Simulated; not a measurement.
# Bands by layer and vacuum level of bilayer ZrS3, part 2 of 3

Wanted: the bands by layer, the work function or ionisation potential, and valence spectra of bilayer ZrS3.

DFT, PBEsol, plane-wave PAW, default files, scalar-relativistic (the session's first sound run).

So far, gap on the k-mesh (eV): step 3 (relaxation) 1.15.

## (4) Layer-resolved bands, DOS and potential

The main run: bands along the zone's path, each state's share in the top and middle regions, the DOS and the planar potential.

Input file input.yaml:

```yaml
crystal:
  lattice:
    - [5.178484273, 0.0, 0.0]
    - [0.0, 3.65162466, 0.0]
    - [0.0, 0.0, 30.0328272852]
  atoms:
    - { symbol: S, position: [0.714915741, 0.25, 0.7361459329] }
    - { symbol: S, position: [0.1163132959, 0.25, 0.7362029797] }
    - { symbol: Zr, position: [0.9158205799, 0.75, 0.6852219688] }
    - { symbol: S, position: [0.4162930273, 0.75, 0.6576019763] }
    - { symbol: S, position: [0.9158426308, 0.25, 0.6240481147] }
    - { symbol: Zr, position: [0.4165423084, 0.25, 0.5964676481] }
    - { symbol: S, position: [0.2110741896, 0.75, 0.5468435072] }
    - { symbol: S, position: [0.6116240916, 0.75, 0.5447278469] }
    - { symbol: S, position: [0.9294703306, 0.25, 0.4552721531] }
    - { symbol: S, position: [0.3300202325, 0.25, 0.4531564928] }
    - { symbol: Zr, position: [0.1245521137, 0.75, 0.4035323519] }
    - { symbol: S, position: [0.6252517913, 0.75, 0.3759518853] }
    - { symbol: S, position: [0.1248013948, 0.25, 0.3423980237] }
    - { symbol: Zr, position: [0.6252738423, 0.25, 0.3147780312] }
    - { symbol: S, position: [0.4247811263, 0.75, 0.2637970203] }
    - { symbol: S, position: [0.8261786811, 0.75, 0.2638540671] }
kpoints:
  mp_grid: { grid: [6, 8, 1] }
scf:
  occupations: { method: fermi_dirac, width: 0.02 }
  n_extra_bands: 18
hamiltonian:
  xc: pbesol
  pseudopotentials: { kind: paw }
output:
  forces: true
  write_potential: true
  volumetric_format: []
  dos:
    projected: true
    de: 0.05
    e_range: [-30, 12]
    method: { smearing: { sigma: 0.12, scheme: gaussian } }
  eigenstates:
    kpoints:
      - [0.5, 0.0, 0.0]
      - [0.4375, 0.0, 0.0]
      - [0.375, 0.0, 0.0]
      - [0.3125, 0.0, 0.0]
      - [0.25, 0.0, 0.0]
      - [0.1875, 0.0, 0.0]
      # [... 28 more points ...]
      - [0.5, 0.1, 0.0]
      - [0.5, 0.05, 0.0]
    e_range: [-8.0, 6.0]
    unfold:
      supercell_matrix: [[1, 0, 0], [0, 1, 0], [0, 0, 1]]
      layers:
        axis: 3
        edges: [0.130659, 0.359175, 0.40462, 0.59538, 0.640823, 0.869389]
```

Command:

```bash
dft run input.yaml --threads 4 --pin off --max-ram 14336MiB --backend cpu --events-out ev --progress --plain --runs-dir out
```

Numbers of over 12 decimals in the logs are rounded to 6 here.

Output:

```text
[...]
Crystal: 16 atoms, lattice volume = 567.917 Å³
Basis set: ecut = 420 eV, 11125 PW (Γ), exchange–correlation on 72×50×432 points (8 copies of the dense FFT grid, shifted against one another)
Bands: 78, of which v1, the nominal top of the filled ones, is band 60 counted from 1 (59 counted from 0)
Symmetry: 4 space group operations
[...]
k-points: 20 of 48
[...]
SCF iter   1: F=—  HF=-27153.824733 eV  |F-HF|=—  |Δ(HF+E_count)|=         —  Δρ=5.40e-3  dr2=4.52e-1  ethr=1.77e-3  ⟨swp⟩=8.2  Hψ=7347  notcnv=0  defer=35
[...]
SCF iter   9: F=-27153.768100 eV  HF=-27153.768100 eV  |F-HF|=5.77e-9  |Δ(HF+E_count)|=   6.28e-8  Δρ=1.43e-6  dr2=2.62e-8  ethr=8.33e-11  ⟨swp⟩=20.2  Hψ=13696  notcnv=0
SCF 1 converged in 9 iterations: F = -27153.768100 eV  dr2 = 2.62e-8
[...]
SCF converged after 9 iterations
Free energy (F): -27153.768100 eV
[...]
Internal energy: -27153.768100 eV  (E = F + TS)
E sigma→0 (E₀):  -27153.768100 eV
Fermi energy:    2.397487 eV
[...]
--- Forces (eV/Å), atoms counted from 1 ---
  atom   1  S     -0.00205289     0.00000000     0.07504290
  atom   2  S      0.00869171     0.00000000     0.07736867
  atom   3  Zr    -0.00348532     0.00000000     0.07848925
  atom   4  S      0.00299561     0.00000000     0.04026284
  atom   5  S      0.00123380     0.00000000     0.00766870
  atom   6  Zr     0.00190017     0.00000000     0.03083797
  atom   7  S     -0.01153057     0.00000000    -0.00575896
  atom   8  S      0.00377939     0.00000000    -0.00163109
  atom   9  S     -0.00377939     0.00000000     0.00163109
  atom  10  S      0.01153057     0.00000000     0.00575896
  atom  11  Zr    -0.00190017     0.00000000    -0.03083797
  atom  12  S     -0.00123380     0.00000000    -0.00766870
  atom  13  S     -0.00299561     0.00000000    -0.04026284
  atom  14  Zr     0.00348532     0.00000000    -0.07848925
  atom  15  S     -0.00869171     0.00000000    -0.07736867
  atom  16  S      0.00205289     0.00000000    -0.07504290
  max |Σ_I F_I| component: 1.39e-17 eV/Å
--- Band table (eV; the first three rows and the last of 20) ---
  k-point 0: bands = [... 56 lower, 1.5897, 1.6524, 1.7689, 1.8107, 2.9651, 2.9941, 3.5116, 3.5366, ... 14 higher]
  k-point 1: bands = [... 56 lower, 1.4474, 1.5204, 1.5977, 1.6005, 3.3968, 3.3984, 3.9648, 4.0000, ... 14 higher]
  k-point 2: bands = [... 56 lower, 1.1491, 1.2079, 1.2668, 1.2834, 4.1331, 4.1416, 4.5353, 4.5481, ... 14 higher]
  k-point 19: bands = [... 56 lower, 0.8954, 0.8954, 1.0025, 1.0025, 3.5690, 3.5690, 3.6129, 3.6129, ... 14 higher]
```

It took 41 s on 4 threads of Arm Neoverse V2, shared host; peak memory 2 GiB.

This step gave:

| Property | Result |
| --- | --- |
| free energy | -27153.7681 eV |
| Fermi energy | 2.397 eV |
| gap on the k-mesh | 1.154 eV |
| zero of energy | valence-band maximum |
| share of occupied states in no projected shell | 0.0074 of the occupied states in the window |
| ionisation potential, upper face | 6.034 eV |
| upper vacuum level less the lowest empty level (Kohn–Sham affinity) | 4.879 eV |
| ionisation potential, lower face | 6.034 eV |

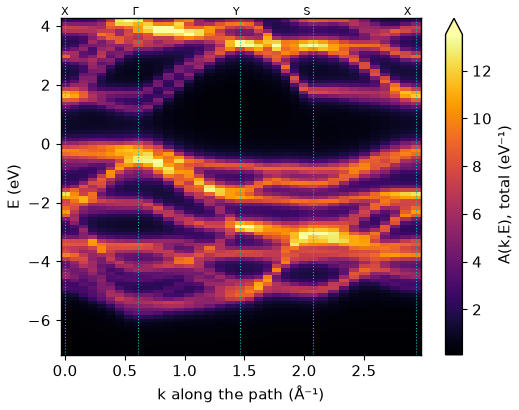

A(k,E), total over k along the path and E. Zero: valence-band maximum.

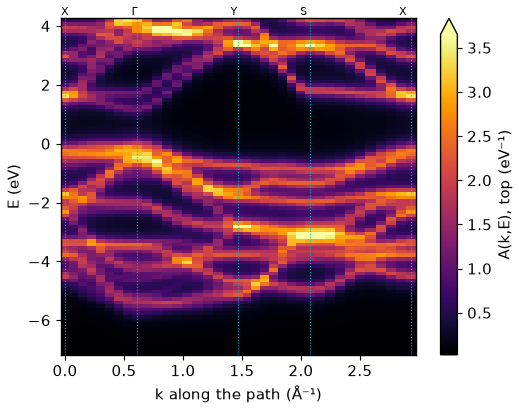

A(k,E), top over k along the path and E. Zero: valence-band maximum.

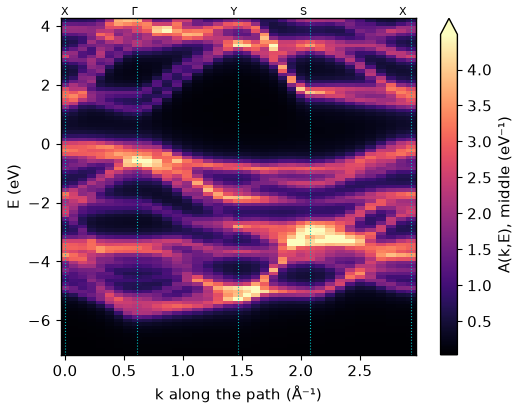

A(k,E), middle over k along the path and E. Zero: valence-band maximum.

Peaks of A(k,E) at the labelled points: for each region the eleven nearest the zero at most, each over 6 % of that point's highest, and the highest may be left out; weight and spread sum the levels within three half widths or 0.3 eV, so near peaks share levels. Peaks of the spectral function, the first 40 of 115 rows:

```csv
point,weight on,E (eV),A (1/eV),weight near the peak,rms spread of levels (eV)
X,total,-4.89,3.109,3,0.194
X,total,-4.47,5.999,4,0.22
X,total,-3.79,9.866,7,0.199
X,total,-3.37,8.817,7,0.2
X,total,-2.33,10.74,6,0.112
X,total,-1.73,12.83,8,0.182
X,total,-0.25,10.03,7,0.162
X,total,1.65,11.9,8,0.146
X,total,2.99,8.828,4,0.023
X,total,3.93,7.285,4,0.08
X,top,-4.49,2.011,0.982,0.114
X,top,-3.77,2.526,2.001,0.206
X,top,-3.37,2.444,1.957,0.204
X,top,-2.33,2.828,1.476,0.099
X,top,-1.73,3.232,1.948,0.175
X,top,-0.25,2.648,1.86,0.152
X,top,1.65,3.447,1.993,0.1
X,top,2.99,2.235,1.004,0.015
X,top,3.93,1.94,1,0.066
X,middle,-4.29,1.681,1.368,0.25
X,middle,-3.81,3.6,2.22,0.151
X,middle,-3.49,3.104,3.005,0.212
X,middle,-2.37,2.648,1.565,0.122
X,middle,-1.73,3.289,2.166,0.194
X,middle,-0.81,1.629,0.782,0.181
X,middle,-0.25,3.263,2.338,0.15
X,middle,1.61,3.193,2.823,0.196
X,middle,2.99,2.581,1.176,0.028
X,middle,3.89,1.971,1.149,0.09
Γ,total,-4.61,3.549,3,0.175
Γ,total,-4.23,5.994,4,0.208
Γ,total,-3.45,8.715,5,0.097
Γ,total,-2.01,6.788,4,0.11
Γ,total,-0.55,13.14,11,0.205
Γ,total,-0.23,11.48,12,0.221
Γ,total,1.17,4.918,2,0.015
Γ,total,1.71,4.851,2,0.012
Γ,total,3.45,7.996,8,0.241
Γ,total,3.89,11.43,12,0.269
Γ,total,4.19,12.97,10,0.173
```

The DOS has structure finer than the step of the table below, so its rows give means over 2.5 eV, whole bins alone (the curve runs from -28.5 to 3.96 eV). Peaks (eV: height): total -26.54: 60.9, -14.44: 18.6, -3.74: 20.0, -0.74: 20.9; S 3p -4.84: 8.76, -3.74: 15.5, -1.84: 10.8, -0.74: 16.4; S 3s -14.44: 14.0, -11.44: 10.3, -10.44: 9.05, -10.04: 9.17; Zr 4d -3.44: 3.40, -0.74: 3.84, 3.36: 13.1, 3.76: 10.3; Zr 5s -14.54: 1.28, -12.14: 0.819, -4.84: 0.881, -3.84: 0.373.

* holds the states left over by the projection beside any projected weight of its own. DOS against E, zero at the valence-band maximum; means over each step; values in states/eV/cell:

| E (eV) | total | S 3p | S 3s | Zr 4d | Zr 5s | Zr 5p* | Zr 4p |
| --- | --- | --- | --- | --- | --- | --- | --- |
| -25.0 | 0.358 | 0.00460 | 9.9e-4 | 1.7e-4 | 1.5e-4 | 0 | 0.352 |
| -22.5 | 0 | 0 | 0 | 0 | 0 | 0 | 0 |
| -20.0 | 0 | 0 | 0 | 0 | 0 | 0 | 0 |
| -17.5 | 0 | 0 | 0 | 0 | 0 | 0 | 0 |
| -15.0 | 3.20 | 0.378 | 2.38 | 0.148 | 0.227 | 0.0465 | 0 |
| -12.5 | 3.05 | 0.0809 | 2.46 | 0.265 | 0.201 | 0.0397 | 0 |
| -10.0 | 3.35 | 0.304 | 2.79 | 0.248 | 0.00239 | 0.0120 | 0 |
| -7.5 | 0 | 0 | 0 | 0 | 0 | 0 | 0 |
| -5.0 | 7.17 | 5.59 | 0.375 | 0.770 | 0.304 | 0.126 | 0 |
| -2.5 | 11.9 | 9.21 | 0.312 | 2.06 | 0.0802 | 0.229 | 0 |
| 0.0 | 6.60 | 5.26 | 0.0652 | 1.12 | 0.0483 | 0.103 | 0 |
| 2.5 | 8.77 | 2.68 | 0.331 | 5.15 | 0.0940 | 0.515 | 0 |

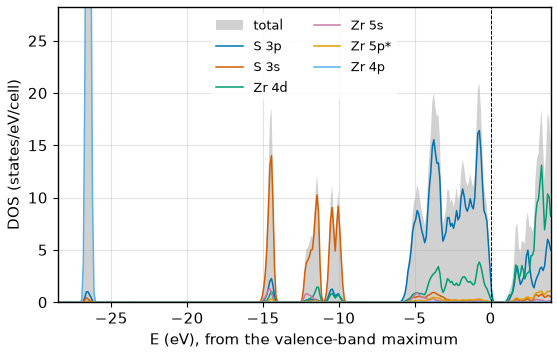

DOS against E. The peaks of deep states run off the scale.

Simulated valence spectra by photon energy, shown to 13 eV, since a deeper line would dwarf them at some energies; the 100 % can be that line's tail at the edge; this run's widths, added to any smearing of the DOS itself: Gaussian 0.1 eV, Lorentzian 0.1 eV. Intensity against binding energy, zero at the valence-band maximum; values in % of the maximum within 13 eV:

```csv
binding energy (eV),21.2 eV,150 eV,1486.7 eV,8047.8 eV
0,17.3,17.9,9.26,1.89
2,58.4,57.0,31.0,6.66
4,71.0,80.0,44.1,15.9
6,1.38,1.69,1.08,0.523
8,0.224,0.486,0.552,0.458
10,-,52.0,82.3,81.5
12,-,25.6,49.2,52.2
```

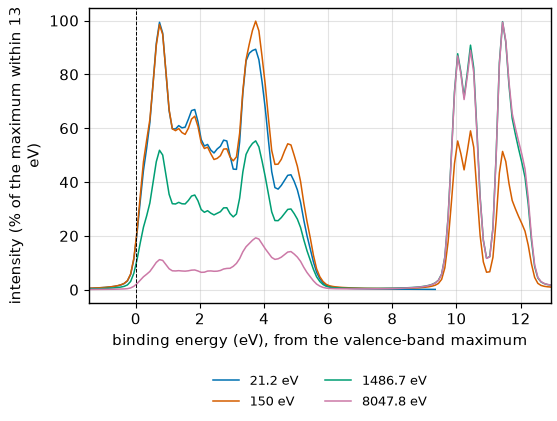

Intensity, plotted against binding energy.

Maxima picked by a test of local sharpness, so broad peaks and shoulders can be missing; peaks within 0.45 eV of a curve's cut are left out. Valence peaks, by row:

```
photon energy (eV)  binding energy (eV)  height (% of the maximum within 13 eV)  main shell  its share (%)
              21.2                4.813                                   43.06        S 3p          75.15
              21.2                3.713                                   89.59        S 3p          64.05
              21.2                2.763                                   56.18        S 3p          55.79
              21.2                2.213                                   54.08        S 3p          60.52
              21.2                1.813                                   67.44        S 3p          59.02
              21.2                1.363                                   61.02        S 3p          60.99
              21.2               0.7632                                     100        S 3p          59.44
               150                26.56                                     147       Zr 4p          95.48
               150                14.46                                    90.3        S 3s          84.54
               150                11.46                                   51.64        S 3s          92.01
               150                10.46                                   59.41        S 3s          86.01
               150                10.06                                   55.73        S 3s          89.66
               150                4.763                                   54.64        S 3p          88.78
               150                3.763                                     100        S 3p          88.12
               150                2.813                                   52.94        S 3p          87.69
               150                2.213                                   53.11        S 3p           90.1
               150                1.813                                   64.79        S 3p          90.44
               150                1.313                                   59.97        S 3p          91.01
               150               0.7632                                    99.2        S 3p          90.65
              1487                26.51                                    1154       Zr 4p          99.59
              1487                14.46                                   137.3        S 3s          92.55
              1487                11.46                                     100        S 3s          93.26
              1487                10.46                                   91.36        S 3s          93.57
              1487                10.06                                    88.6        S 3s          94.92
              1487                4.813                                   30.27        S 3p          59.37
              1487                3.713                                   55.35        S 3p          56.63
              1487                2.813                                   30.84        S 3p          56.32
              1487                2.263                                   29.37        S 3p             62
              1487                1.813                                   35.39        S 3p          62.82
              1487                1.363                                   32.47        S 3p           64.3
              1487               0.7632                                   52.22        S 3p          62.55
              8048                26.51                                   993.1       Zr 4p          99.66
              8048                14.46                                   137.8        S 3s          95.27
              8048                11.46                                     100        S 3s          97.93
              8048                10.46                                   89.39        S 3s          98.87
              8048                10.06                                   87.78        S 3s          99.14
              8048                4.813                                    14.3        S 3s          42.37
              8048                3.763                                    19.4        S 3s          52.27
              8048                1.813                                   7.383        S 3p          50.11
              8048               0.7632                                    11.3        S 3p          47.88
```

The planar mean, electrostatic potential oscillates, so the rows of the table below give means over windows of 2.22 Å about each position, cut where the curve ends. Its maxima inside the range that stand out by 2 % of the span (Å: eV): 8.8: -2.71, 10.6: -4.13, 12.8: -2.86, 15.0: 4.90, 17.2: -2.86, 19.5: -4.13, 21.3: -2.71. Its minima: 8.1: -6.83, 9.7: -7.98, 11.8: -7.99, 13.5: -6.85, 16.5: -6.85, 18.2: -7.99, 20.3: -7.98, 22.0: -6.83.

From the valence-band maximum. Table of planar mean, electrostatic potential by z; means over each step:

```csv
z (Å),"planar mean, electrostatic potential (eV)"
1.11,6.03
3.33,6.03
5.55,5.91
7.77,-2.52
9.99,-5.53
12.21,-5.54
14.43,-0.189
16.65,-4.23
18.87,-5.61
21.09,-5.78
23.31,2.61
25.53,6.03
27.75,6.03
```

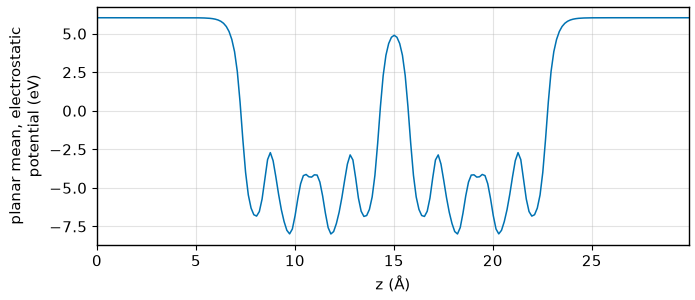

Planar mean, electrostatic potential against z.

The intensity has structure finer than the step of the table below, so its rows give means over 2.5 eV, whole bins alone (the curve runs from -28.5 to 1.46 eV). Peaks (eV: height): S K-beta -3.64: 99.9, -1.04: 97.3; S K-beta, E along x -14.54: 18.0, -3.84: 94.0; S K-beta, E along y -3.64: 113, -1.44: 120; S K-beta, E along z -0.84: 138; S L2,3 -14.54: 99.6, -11.54: 91.6, -10.24: 96.4, -3.74: 12.2.

Shapes are the site's partial DOS without matrix elements, which overweights lines from ligand s bands. Table of intensity by emission energy less the core level's binding energy, zero at the valence-band maximum; means over each step; values in % of the unpolarised maximum:

| emission energy less the core level's binding energy (eV) | S K-beta | S K-beta, E along x | S K-beta, E along y | S K-beta, E along z | S L2,3 | Zr L-beta2 |
| --- | --- | --- | --- | --- | --- | --- |
| -25.0 | 0.589 | 0.546 | 0.678 | 0.543 | 0.195 | 0.593 |
| -22.5 | 0.175 | 0.187 | 0.171 | 0.166 | 0.0310 | 0.645 |
| -20.0 | 0.220 | 0.269 | 0.196 | 0.195 | 0.0571 | 0.959 |
| -17.5 | 0.391 | 0.640 | 0.266 | 0.268 | 0.182 | 1.92 |
| -15.0 | 3.52 | 9.43 | 0.523 | 0.598 | 39.0 | 7.84 |
| -12.5 | 1.95 | 3.79 | 0.984 | 1.08 | 37.1 | 14.5 |
| -10.0 | 3.85 | 8.46 | 1.46 | 1.64 | 52.5 | 17.4 |
| -7.5 | 3.93 | 4.76 | 3.54 | 3.49 | 0.322 | 10.8 |
| -5.0 | 55.3 | 63.5 | 54.3 | 48.1 | 6.37 | 50.1 |
| -2.5 | 89.3 | 64.8 | 105 | 98.0 | 5.30 | 98.1 |
| 0.0 | 50.4 | 20.8 | 57.2 | 73.3 | 1.11 | 57.8 |

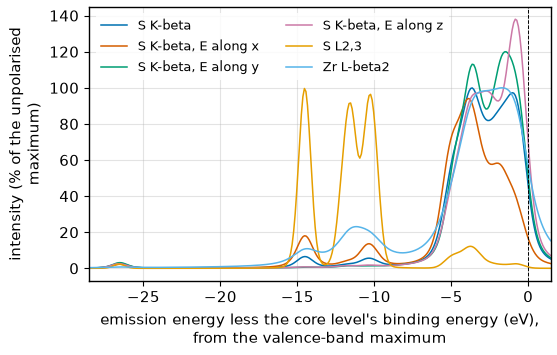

Intensity against emission energy less the core level's binding energy.

Sums over each group's atoms; left-over states aren't shared out by site. Site centres, by row:

| group | element | shell | occupied states | centre of occupied part (eV) | centre up to the window's top (eV) |
| --- | --- | --- | --- | --- | --- |
| layer 1 | S | 3s | 3.575 | -11.42 | -10.97 |
| layer 1 | S | 3p | 8.501 | -3.376 | -2.291 |
| layer 2 | Zr | 5s | 0.541 | -8.811 | -7.536 |
| layer 2 | Zr | 4p | 5.858 | -26.52 | -26.52 |
| layer 2 | Zr | 4d | 2.857 | -3.783 | 0.1603 |
| layer 3 | S | 3s | 1.697 | -11.34 | -10.3 |
| layer 3 | S | 3p | 4.611 | -2.631 | -2.324 |
| middle | S | 3s | 7.147 | -11.44 | -10.98 |
| middle | S | 3p | 17 | -3.474 | -2.387 |
| other layers | S | 3s | 8.668 | -11.38 | -10.58 |
| other layers | S | 3p | 22.34 | -2.92 | -2.316 |
| other layers | Zr | 5s | 1.629 | -8.832 | -7.497 |
| other layers | Zr | 4p | 17.57 | -26.52 | -26.52 |
| other layers | Zr | 4d | 8.583 | -3.795 | 0.1408 |

Window up to 4.0 eV. Shell moments, by row:

| element | shell | occupied states an atom | centre of occupied part (eV) | rms width of occupied part (eV) | centre up to the window's top (eV) | rms width up to the window's top (eV) |
| --- | --- | --- | --- | --- | --- | --- |
| S | 3s | 1.757 | -11.4 | 3.215 | -10.76 | 4.334 |
| S | 3p | 4.37 | -3.148 | 3.158 | -2.337 | 3.598 |
| Zr | 5s | 0.5426 | -8.827 | 5.226 | -7.506 | 6.161 |
| Zr | 4p | 5.857 | -26.52 | 0.139 | -26.52 | 0.139 |
| Zr | 5p* | 0.3453 | -4.515 | 4.154 | -0.4999 | 4.749 |
| Zr | 4d | 2.86 | -3.792 | 3.699 | 0.1457 | 4.195 |

The broadened DOS, unweighted empty DOS by E, zero at the valence-band maximum; read off at these points:

```csv
E (eV),"broadened DOS, unweighted empty DOS (states/eV/cell)"
0.0,0
0.5,0.00396
1.0,0.408
1.5,3.64
2.0,5.87
2.5,7.39
3.0,11.7
```

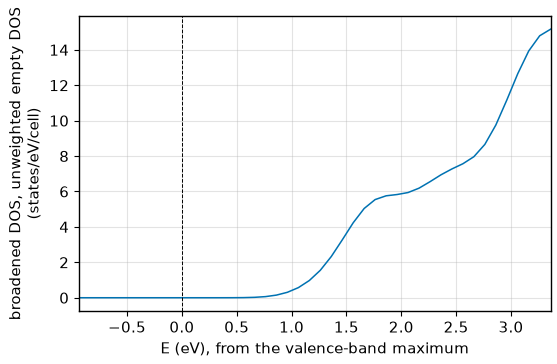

Broadened DOS, unweighted empty DOS against E.

Recipe: projected DOS times atomic cross section and asymmetry factor (linear light, 30° from the polarisation), occupied states only, Fermi edge at 20 K, a Lorentzian width of 0.1 eV growing by 0 eV per eV of binding energy, and a resolution of 0.1 eV. Each atom is damped by exp[−depth/(λ cos θ)], θ = 45° from the normal, λ from the universal curve. Curves are cut 10 eV under the photon energy, above any shell that the free atom's threshold puts out of reach, or at the lower edge of the window: 9.4 eV at 21.2 eV, 28.6 eV at 150 eV, 28.6 eV at 1486.7 eV and 28.6 eV at 8047.8 eV. A star in tables and legends marks shells that hold the states left over by the projection (0.7 % of the filled ones), a stand-in for orbitals that the files don't project on. Matrix elements of the solid and inelastic losses aren't modelled, nor non-dipole terms, which matter above 3 keV.

How the area divides among the shells (%):

```
shell  21.2 eV  150 eV  1486.7 eV  8047.8 eV
 S 3s      0.0    24.6       24.1       31.7
 S 3p     62.6    57.3       11.7        2.5
Zr 5s      0.0     0.3        0.6        1.7
Zr 4p      0.0    12.8       57.7       62.9
Zr 4d     37.2     4.9        5.8        1.1
```

Cross sections used, in Mb an electron:

```
shell  21.2 eV  150 eV  1486.7 eV  8047.8 eV
 S 3s        -   0.067     9.8e-4     1.5e-5
 S 3p      1.1   0.071     2.5e-4     8.4e-7
Zr 5s    0.033  0.0092     2.2e-4     7.7e-6
Zr 4p        -   0.056     0.0024     3.5e-5
Zr 4d      5.5   0.047     5.6e-4     1.5e-6
```

Regions along c: top from 19.2 to 26.1 Å, middle from 12.2 to 17.9 Å.

States with weight above 0.08 nearest the zero at Y of the zone, within the window kept, -5.8 to 4.3 eV (levels that the program groups as degenerate share a row):

```
E (eV)  weight, total  weight, top  weight, middle
 -2.85           2.00         0.49            0.42
 -2.83           2.00         0.46            0.26
 -2.80           2.00         0.53            0.40
 -2.75           2.00         0.49            0.61
 -1.87           2.00         0.09            1.61
 -1.81           2.00         0.95            0.08
 -1.60           2.00         0.49            0.23
 -1.51           2.00         0.47            0.42
 -0.79           2.00         0.23            1.37
 -0.72           2.00         0.79            0.06
```

States with weight above 0.08 nearest the zero at S of the zone, within the window kept, -5.8 to 4.3 eV (levels that the program groups as degenerate share a row):

```
E (eV)  weight, total  weight, top  weight, middle
 -2.90           2.00         0.45            1.06
 -2.72           2.00         0.42            0.98
 -2.02           2.00         0.47            0.28
 -1.97           2.00         0.53            0.22
 -1.40           2.00         0.44            0.61
 -1.33           2.00         0.54            0.45
 -0.92           2.00         0.63            0.50
 -0.81           2.00         0.38            0.92
  1.76           2.00         0.06            1.78
  1.80           2.00         0.94            0.08
```

The largest force component on a free atom is 0.078 eV/Å. The relaxation held a dispersion term that this run leaves out, so the two needn't agree; the term doesn't enter the levels.

[end of part 2 of 3]

[Logs are printed without paths, hosts, clocks, repeated set-up lines and the standing remarks that a program may print on its own settings, such as how far it seeks lower states.]

[Hosts, paths, dates, database ids (printed as entryN), source tags and the programs' standing remarks are cut or masked in the printed files.]

[Maps of the electrostatic potential energy from the program leave out the sawtooth potential of an applied field or a dipole correction, so their vacuum need not be flat; work functions include it.]
